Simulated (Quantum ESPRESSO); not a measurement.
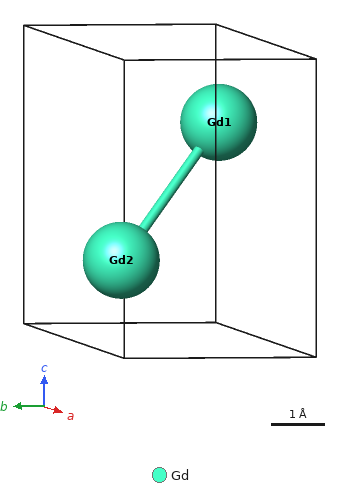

**Figure 1.** The structure (ball-and-stick view of the cell of the calculation, seen at an oblique angle; atoms are numbered from 1 in the order of the input). An atom can appear more than once, as a periodic image. Near neighbours in the periodic cell (some may lie outside the picture): Gd has 12 Gd at 3.57 to 3.64 Å.

# Run report: Gd, band-structure run (part 1 of 3)

- system: Gd (2 atoms in the cell)
- method: Kohn-Sham DFT of a periodic cell, AM05, SSSP 1.3 efficiency PBE, spin-polarised (Quantum ESPRESSO 7.5)

The structure derives from an entry of the Crystallography Open Database.

### What the program printed
```
This program is part of the open-source Quantum ESPRESSO suite
     for quantum simulation of materials; please cite
         "P. Giannozzi et al., J. Phys.:Condens. Matter 21 395502 (2009);
         "P. Giannozzi et al., J. Phys.:Condens. Matter 29 465901 (2017);
         "P. Giannozzi et al., J. Chem. Phys. 152 154105 (2020);
          URL
     in publications or presentations arising from this work. More details at

     file Gd.paw.z_18.atompaw.wentzcovitch.v1.2.upf: wavefunction(s)  6S 0P 5D 0D 4F 0F renormalized

     IMPORTANT: XC functional enforced from input :
     Exchange-correlation= XC-000I-000I-120L-135L-000I-000I
                           (   0   0 120 135   0   0   0)
     Any further DFT definition will be discarded
     Please, verify this is what you really want

     Message from routine setup:
     using ibrav=0 with symmetry is DISCOURAGED, use correct ibrav instead

     G-vector sticks info
     --------------------
     sticks:   dense  smooth     PW     G-vecs:    dense   smooth      PW
     Sum        1417     721    211                69529    24579    3933

     Using Slab Decomposition

     bravais-lattice index     =            0
     lattice parameter (alat)  =       6.8710  a.u.
     unit-cell volume          =     446.7845 (a.u.)^3
     number of atoms/cell      =            2
     number of atomic types    =            1
     number of electrons       =        36.00
     number of Kohn-Sham states=           29
     kinetic-energy cutoff     =      55.0000  Ry
     charge density cutoff     =     440.0000  Ry
     scf convergence threshold =      4.0E-10
     mixing beta               =       0.3000
     number of iterations used =            8  plain     mixing
     Exchange-correlation= XC-000I-000I-120L-135L-000I-000I
                           (   0   0 120 135   0   0   0)

     celldm(1)=   6.871044  celldm(2)=   0.000000  celldm(3)=   0.000000
     celldm(4)=   0.000000  celldm(5)=   0.000000  celldm(6)=   0.000000

     crystal axes: (cart. coord. in units of alat)
               a(1) = (   1.000000   0.000000   0.000000 )
               a(2) = (  -0.500000   0.866025   0.000000 )
               a(3) = (   0.000000   0.000000   1.590374 )

     reciprocal axes: (cart. coord. in units 2 pi/alat)
               b(1) = (  1.000000  0.577350 -0.000000 )
               b(2) = (  0.000000  1.154701  0.000000 )
               b(3) = (  0.000000 -0.000000  0.628783 )

     PseudoPot. # 1 for Gd read from file:
     Gd.paw.z_18.atompaw.wentzcovitch.v1.2.upf
     Pseudo is Projector augmented-wave + core cor, Zval = 18.0
     Generated using ATOMPAW code
     Shape of augmentation charge: BESSEL
     Using radial grid of 1110 points,  8 beta functions with:
                l(1) =   0
                l(2) =   0
                l(3) =   1
                l(4) =   1
                l(5) =   2
                l(6) =   2
                l(7) =   3
                l(8) =   3
     Q(r) pseudized with 0 coefficients

     atomic species   valence    mass     pseudopotential
     Gd               18.00   157.25000     Gd( 1.00)

     Starting magnetic structure
     atomic species   magnetization
     Gd              0.389

     24 Sym. Ops., with inversion, found (12 have fractional translation)

   Cartesian axes

     site n.     atom                  positions (alat units)
         1        Gd     tau(   1) = (   0.5000000   0.2886751   1.1927805  )
         2        Gd     tau(   2) = (  -0.0000000   0.5773503   0.3975935  )

     number of k points=    30  Fermi-Dirac smearing, width (Ry)=  0.0037
                       cart. coord. in units 2pi/alat
        k(    1) = (   0.0000000   0.0000000   0.0000000), wk =   0.0031250
        k(    2) = (   0.0000000   0.0000000   0.1257566), wk =   0.0062500
        k(    3) = (   0.0000000   0.0000000   0.2515132), wk =   0.0062500
        k(    4) = (   0.0000000   0.1443376   0.0000000), wk =   0.0187500
        k(    5) = (   0.0000000   0.1443376   0.1257566), wk =   0.0375000
        k(    6) = (   0.0000000   0.1443376   0.2515132), wk =   0.0375000
        k(    7) = (   0.0000000   0.2886751   0.0000000), wk =   0.0187500
        k(    8) = (   0.0000000   0.2886751   0.1257566), wk =   0.0375000
        k(    9) = (   0.0000000   0.2886751   0.2515132), wk =   0.0375000
        k(   10) = (   0.0000000   0.4330127   0.0000000), wk =   0.0187500
        k(   11) = (   0.0000000   0.4330127   0.1257566), wk =   0.0375000
        k(   12) = (   0.0000000   0.4330127   0.2515132), wk =   0.0375000
        k(   13) = (   0.0000000  -0.5773503   0.0000000), wk =   0.0093750
        k(   14) = (   0.0000000  -0.5773503   0.1257566), wk =   0.0187500
        k(   15) = (   0.0000000  -0.5773503   0.2515132), wk =   0.0187500
        k(   16) = (   0.1250000   0.2165064   0.0000000), wk =   0.0187500
        k(   17) = (   0.1250000   0.2165064   0.1257566), wk =   0.0375000
        k(   18) = (   0.1250000   0.2165064   0.2515132), wk =   0.0375000
        k(   19) = (   0.1250000   0.3608439   0.0000000), wk =   0.0375000
        k(   20) = (   0.1250000   0.3608439   0.1257566), wk =   0.0750000
        k(   21) = (   0.1250000   0.3608439   0.2515132), wk =   0.0750000
        k(   22) = (   0.1250000   0.5051815   0.0000000), wk =   0.0375000
        k(   23) = (   0.1250000   0.5051815   0.1257566), wk =   0.0750000
        k(   24) = (   0.1250000   0.5051815   0.2515132), wk =   0.0750000
        k(   25) = (   0.2500000   0.4330127   0.0000000), wk =   0.0187500
        k(   26) = (   0.2500000   0.4330127   0.1257566), wk =   0.0375000
        k(   27) = (   0.2500000   0.4330127   0.2515132), wk =   0.0375000
        k(   28) = (   0.2500000   0.5773503   0.0000000), wk =   0.0187500
        k(   29) = (   0.2500000   0.5773503   0.1257566), wk =   0.0375000
        k(   30) = (   0.2500000   0.5773503   0.2515132), wk =   0.0375000

     Dense  grid:    69529 G-vectors     FFT dimensions: (  45,  45,  80)

     Smooth grid:    24579 G-vectors     FFT dimensions: (  36,  36,  54)

     WARNING: libxc functional with ID  120 depends
      on external parameters: check the user_guide of
      QE if you need to modify them or to check their
      default values.

     WARNING: libxc functional with ID  135 depends
      on external parameters: check the user_guide of
      QE if you need to modify them or to check their
      default values.
     Generating pointlists ...
     new r_m :   0.4054 (alat units)  2.7852 (a.u.) for type    1

     Initial potential from superposition of free atoms

     starting charge      35.9897, renormalised to      36.0000
     Starting wfcs are   64 randomized atomic wfcs

     Self-consistent Calculation

     iteration #  1     ecut=    55.00 Ry     beta= 0.30
     Davidson diagonalization with overlap
     ethr =  1.00E-02,  avg # of iterations =  2.3

     total energy              =   -1337.98667509 Ry
     estimated scf accuracy    <       1.48154136 Ry

     total magnetization       =    12.88 Bohr mag/cell
     absolute magnetization    =    12.88 Bohr mag/cell

     iteration #  2     ecut=    55.00 Ry     beta= 0.30
     Davidson diagonalization with overlap
     ethr =  4.12E-03,  avg # of iterations =  4.1

     total energy              =   -1338.00599108 Ry
     estimated scf accuracy    <       6.73221777 Ry

     total magnetization       =    12.23 Bohr mag/cell
     absolute magnetization    =    12.23 Bohr mag/cell

     iteration #  3     ecut=    55.00 Ry     beta= 0.30
     Davidson diagonalization with overlap
     ethr =  4.12E-03,  avg # of iterations =  1.9

     total energy              =   -1338.87158687 Ry
     estimated scf accuracy    <       0.44812126 Ry

     total magnetization       =    15.89 Bohr mag/cell
     absolute magnetization    =    15.89 Bohr mag/cell

     iteration #  4     ecut=    55.00 Ry     beta= 0.30
     Davidson diagonalization with overlap
     ethr =  1.24E-03,  avg # of iterations =  1.1

     total energy              =   -1339.00545374 Ry
     estimated scf accuracy    <       0.60977619 Ry

     total magnetization       =    15.91 Bohr mag/cell
     absolute magnetization    =    15.91 Bohr mag/cell

     iteration #  5     ecut=    55.00 Ry     beta= 0.30
     Davidson diagonalization with overlap
     ethr =  1.24E-03,  avg # of iterations =  2.5

     total energy              =   -1339.12551714 Ry
     estimated scf accuracy    <       0.21167056 Ry

     total magnetization       =    14.56 Bohr mag/cell
     absolute magnetization    =    14.56 Bohr mag/cell

     iteration #  6     ecut=    55.00 Ry     beta= 0.30
     Davidson diagonalization with overlap
     ethr =  5.88E-04,  avg # of iterations =  1.7

     total energy              =   -1339.13406513 Ry
     estimated scf accuracy    <       0.02393392 Ry

     total magnetization       =    15.22 Bohr mag/cell
     absolute magnetization    =    15.22 Bohr mag/cell

     iteration #  7     ecut=    55.00 Ry     beta= 0.30
     Davidson diagonalization with overlap
     ethr =  6.65E-05,  avg # of iterations =  2.6

     total energy              =   -1339.13573465 Ry
     estimated scf accuracy    <       0.00438324 Ry

     total magnetization       =    15.34 Bohr mag/cell
     absolute magnetization    =    15.34 Bohr mag/cell

     iteration #  8     ecut=    55.00 Ry     beta= 0.30
     Davidson diagonalization with overlap
     ethr =  1.22E-05,  avg # of iterations =  2.9

     total energy              =   -1339.13580312 Ry
     estimated scf accuracy    <       0.00114159 Ry

     total magnetization       =    15.34 Bohr mag/cell
     absolute magnetization    =    15.34 Bohr mag/cell

     iteration #  9     ecut=    55.00 Ry     beta= 0.30
     Davidson diagonalization with overlap
     ethr =  3.17E-06,  avg # of iterations =  3.4

     total energy              =   -1339.13653815 Ry
     estimated scf accuracy    <       0.00014952 Ry

     total magnetization       =    15.29 Bohr mag/cell
     absolute magnetization    =    15.29 Bohr mag/cell

     iteration # 10     ecut=    55.00 Ry     beta= 0.30
     Davidson diagonalization with overlap
     ethr =  4.15E-07,  avg # of iterations =  2.6

     total energy              =   -1339.13654071 Ry
     estimated scf accuracy    <       0.00011008 Ry

     total magnetization       =    15.28 Bohr mag/cell
     absolute magnetization    =    15.28 Bohr mag/cell

     iteration # 11     ecut=    55.00 Ry     beta= 0.30
     Davidson diagonalization with overlap
     ethr =  3.06E-07,  avg # of iterations =  1.5

     total energy              =   -1339.13655021 Ry
     estimated scf accuracy    <       0.00002977 Ry

     total magnetization       =    15.25 Bohr mag/cell
     absolute magnetization    =    15.25 Bohr mag/cell

     iteration # 12     ecut=    55.00 Ry     beta= 0.30
     Davidson diagonalization with overlap
     ethr =  8.27E-08,  avg # of iterations =  2.0

     total energy              =   -1339.13655049 Ry
     estimated scf accuracy    <       0.00000810 Ry

     total magnetization       =    15.24 Bohr mag/cell
     absolute magnetization    =    15.24 Bohr mag/cell

     iteration # 13     ecut=    55.00 Ry     beta= 0.30
     Davidson diagonalization with overlap
     ethr =  2.25E-08,  avg # of iterations =  2.9

     total energy              =   -1339.13655376 Ry
     estimated scf accuracy    <       0.00000023 Ry

     total magnetization       =    15.23 Bohr mag/cell
     absolute magnetization    =    15.23 Bohr mag/cell

     iteration # 14     ecut=    55.00 Ry     beta= 0.30
     Davidson diagonalization with overlap
     ethr =  6.34E-10,  avg # of iterations =  5.4

     total energy              =   -1339.13655387 Ry
     estimated scf accuracy    <       0.00000051 Ry

     total magnetization       =    15.23 Bohr mag/cell
     absolute magnetization    =    15.23 Bohr mag/cell

     iteration # 15     ecut=    55.00 Ry     beta= 0.30
     Davidson diagonalization with overlap
     ethr =  6.34E-10,  avg # of iterations =  2.2

     total energy              =   -1339.13655398 Ry
     estimated scf accuracy    <          6.7E-09 Ry

     total magnetization       =    15.23 Bohr mag/cell
     absolute magnetization    =    15.23 Bohr mag/cell

     iteration # 16     ecut=    55.00 Ry     beta= 0.30
     Davidson diagonalization with overlap
     ethr =  1.86E-11,  avg # of iterations =  4.5

     total energy              =   -1339.13655401 Ry
     estimated scf accuracy    <       0.00000004 Ry

     total magnetization       =    15.23 Bohr mag/cell
     absolute magnetization    =    15.23 Bohr mag/cell

     iteration # 17     ecut=    55.00 Ry     beta= 0.30
     Davidson diagonalization with overlap
     ethr =  1.86E-11,  avg # of iterations =  1.8

     total energy              =   -1339.13655400 Ry
     estimated scf accuracy    <       0.00000002 Ry

     total magnetization       =    15.23 Bohr mag/cell
     absolute magnetization    =    15.23 Bohr mag/cell

     iteration # 18     ecut=    55.00 Ry     beta= 0.30
     Davidson diagonalization with overlap
     ethr =  1.86E-11,  avg # of iterations =  2.6

     Magnetic moment per site  (integrated on atomic sphere of radius R)
     atom   1 (R=0.405)  charge= 16.5035  magn=  7.3387
     atom   2 (R=0.405)  charge= 16.5035  magn=  7.3387

     End of self-consistent calculation

 ------ SPIN UP ------------

          k = 0.0000 0.0000 0.0000 (  3067 PWs)   bands (ev):

   -33.2102 -33.1414 -10.9467 -10.3389 -10.3389 -10.2330 -10.2330 -10.2145
     7.0462   7.4225   7.4377   7.4452   7.4902   7.4902   7.4917   7.4917
     7.5135   7.5135   7.5191   7.5540   7.5540   7.5818   7.5873   9.6753
    13.1420  13.4456  13.4456  13.6259  14.0817

          k = 0.0000 0.0000 0.1258 (  3050 PWs)   bands (ev):

   -33.2037 -33.1480 -10.8812 -10.3289 -10.3289 -10.2894 -10.2432 -10.2432
     7.3188   7.4199   7.4368   7.4559   7.4689   7.4689   7.4952   7.4952
     7.5149   7.5226   7.5226   7.5660   7.5660   7.5824   7.5868   9.5551
    12.7874  13.3213  13.3213  13.3835  13.8707

          k = 0.0000 0.0000 0.2515 (  3092 PWs)   bands (ev):

   -33.1865 -33.1653 -10.7057 -10.4799 -10.3026 -10.3026 -10.2698 -10.2698
     7.4096   7.4205   7.4621   7.4621   7.4721   7.4721   7.4785   7.5011
     7.5533   7.5533   7.5702   7.5702   7.5837   7.5854   8.0801   8.9923
    12.5227  12.8600  13.2811  13.2811  13.4987

          k = 0.0000 0.1443 0.0000 (  3058 PWs)   bands (ev):

   -33.2026 -33.1384 -10.9129 -10.4118 -10.3628 -10.3090 -10.2432 -10.2300
     7.3848   7.4265   7.4572   7.4703   7.4816   7.4825   7.4881   7.4973
     7.5169   7.5190   7.5279   7.5436   7.5469   7.5675   7.5763  10.0260
    12.6694  12.8028  13.7178  13.8106  14.1356

          k = 0.0000 0.1443 0.1258 (  3057 PWs)   bands (ev):

   -33.1965 -33.1445 -10.8563 -10.3980 -10.3594 -10.3515 -10.2572 -10.2547
     7.4193   7.4457   7.4558   7.4655   7.4724   7.4955   7.4994   7.5099
     7.5223   7.5235   7.5575   7.5594   7.5682   7.5758   7.6834   9.9129
    12.2987  12.8415  13.4251  13.6051  13.7675

          k = 0.0000 0.1443 0.2515 (  3061 PWs)   bands (ev):

   -33.1805 -33.1607 -10.7056 -10.5147 -10.3565 -10.3218 -10.3058 -10.2848
     7.4202   7.4300   7.4599   7.4668   7.4682   7.4768   7.4866   7.5070
     7.5424   7.5502   7.5606   7.5651   7.5693   7.5728   8.4026   9.3206
    12.1768  12.6670  13.0635  13.4321  13.5527

          k = 0.0000 0.2887 0.0000 (  3078 PWs)   bands (ev):

   -33.1833 -33.1320 -10.8217 -10.5874 -10.4832 -10.4172 -10.2765 -10.2703
     7.4315   7.4593   7.4774   7.4781   7.4799   7.4904   7.5126   7.5151
     7.5202   7.5236   7.5316   7.5348   7.5416   7.5737   8.3626  10.6871
    11.7653  12.1399  13.2071  13.7384  13.7689

          k = 0.0000 0.2887 0.1258 (  3067 PWs)   bands (ev):

   -33.1784 -33.1369 -10.8037 -10.5598 -10.5171 -10.4033 -10.2903 -10.2845
     7.4324   7.4531   7.4768   7.4773   7.4846   7.4906   7.5000   7.5071
     7.5259   7.5324   7.5340   7.5364   7.5433   7.5745   8.5686  10.6219
    11.5282  12.2206  13.0533  13.6044  13.8291

          k = 0.0000 0.2887 0.2515 (  3078 PWs)   bands (ev):

   -33.1656 -33.1498 -10.7423 -10.6426 -10.4426 -10.3670 -10.3471 -10.3216
     7.4378   7.4483   7.4667   7.4734   7.4763   7.4850   7.4993   7.5176
     7.5289   7.5290   7.5335   7.5453   7.5540   7.5695   9.1524   9.9773
    11.7143  12.2063  12.8272  13.2252  14.0678

          k = 0.0000 0.4330 0.0000 (  3096 PWs)   bands (ev):

   -33.1616 -33.1279 -10.7617 -10.7047 -10.6463 -10.4686 -10.3484 -10.2994
     7.4257   7.4483   7.4713   7.4844   7.4912   7.4974   7.4995   7.5213
     7.5255   7.5292   7.5322   7.5472   7.5543   7.5767   9.4642  10.6143
    11.0556  11.9989  13.3309  13.3640  13.5233

          k = 0.0000 0.4330 0.1258 (  3084 PWs)   bands (ev):

   -33.1583 -33.1311 -10.8257 -10.7053 -10.5867 -10.4528 -10.3410 -10.3158
     7.4285   7.4537   7.4733   7.4813   7.4846   7.5002   7.5013   7.5141
     7.5251   7.5312   7.5348   7.5470   7.5492   7.5736   9.4932  10.5878
    11.1678  11.9307  13.2149  13.5530  13.5818

          k = 0.0000 0.4330 0.2515 (  3078 PWs)   bands (ev):

   -33.1499 -33.1395 -10.8433 -10.7918 -10.4544 -10.4110 -10.3651 -10.3587
     7.4394   7.4574   7.4754   7.4773   7.4781   7.4998   7.5068   7.5085
     7.5107   7.5251   7.5429   7.5477   7.5528   7.5651   9.7097  10.1796
    11.5388  11.9333  13.1413  13.3748  14.1874

          k = 0.0000-0.5774 0.0000 (  3070 PWs)   bands (ev):

   -33.1507 -33.1281 -10.8331 -10.7113 -10.6356 -10.4893 -10.3987 -10.3118
     7.4214   7.4448   7.4672   7.4724   7.4828   7.4884   7.5153   7.5304
     7.5365   7.5382   7.5433   7.5471   7.5633   7.5780  10.0126  10.3722
    10.7960  12.0193  13.1719  13.2297  13.8716

          k = 0.0000-0.5774 0.1258 (  3082 PWs)   bands (ev):

   -33.1485 -33.1302 -10.8746 -10.7655 -10.5578 -10.4727 -10.3765 -10.3291
     7.4266   7.4479   7.4666   7.4731   7.4845   7.4916   7.5108   7.5275
     7.5290   7.5329   7.5489   7.5495   7.5624   7.5689   9.8016  10.4057
    11.3010  11.5996  13.4235  13.6123  13.6286

          k = 0.0000-0.5774 0.2515 (  3086 PWs)   bands (ev):

   -33.1429 -33.1359 -10.8977 -10.8538 -10.4416 -10.4289 -10.3744 -10.3740
     7.4423   7.4537   7.4670   7.4703   7.4837   7.4897   7.5071   7.5200
     7.5213   7.5284   7.5522   7.5536   7.5568   7.5593   9.7994  10.1510
    11.5344  11.7828  13.4263  13.7529  14.1522

          k = 0.1250 0.2165 0.0000 (  3072 PWs)   bands (ev):

   -33.1891 -33.1337 -10.8502 -10.5125 -10.4736 -10.3697 -10.2779 -10.2611
     7.4336   7.4657   7.4657   7.4710   7.4801   7.4823   7.5119   7.5166
     7.5250   7.5259   7.5304   7.5379   7.5530   7.5638   8.0802  10.6010
    12.0343  12.1870  13.3219  13.6029  14.1714

          k = 0.1250 0.2165 0.1258 (  3070 PWs)   bands (ev):

   -33.1838 -33.1390 -10.8157 -10.4972 -10.4848 -10.3871 -10.2909 -10.2734
     7.4341   7.4488   7.4709   7.4756   7.4761   7.4978   7.4981   7.5049
     7.5239   7.5317   7.5350   7.5416   7.5581   7.5661   8.3109  10.5138
    11.7162  12.2721  13.2468  13.5055  13.8887

          k = 0.1250 0.2165 0.2515 (  3068 PWs)   bands (ev):

   -33.1700 -33.1529 -10.7215 -10.5969 -10.4172 -10.3794 -10.3219 -10.3187
     7.4383   7.4419   7.4627   7.4636   7.4776   7.4851   7.4982   7.5165
     7.5284   7.5350   7.5425   7.5466   7.5590   7.5656   8.9580   9.8491
    11.8158  12.3211  12.8212  13.2026  13.9651

          k = 0.1250 0.3608 0.0000 (  3070 PWs)   bands (ev):

   -33.1684 -33.1287 -10.7439 -10.6735 -10.6055 -10.4536 -10.3254 -10.3224
     7.4380   7.4556   7.4697   7.4721   7.4818   7.4987   7.5079   7.5152
     7.5288   7.5294   7.5302   7.5435   7.5470   7.5634   9.1716  11.0172
    11.3248  11.7874  13.1064  13.2256  13.7219

          k = 0.1250 0.3608 0.1258 (  3081 PWs)   bands (ev):
```

The AM05 band structure behind this (2 atoms in its input) took 5.8 min (wall time) on one thread of AMD EPYC 7B13 (Zen 3). The host was shared with other jobs.
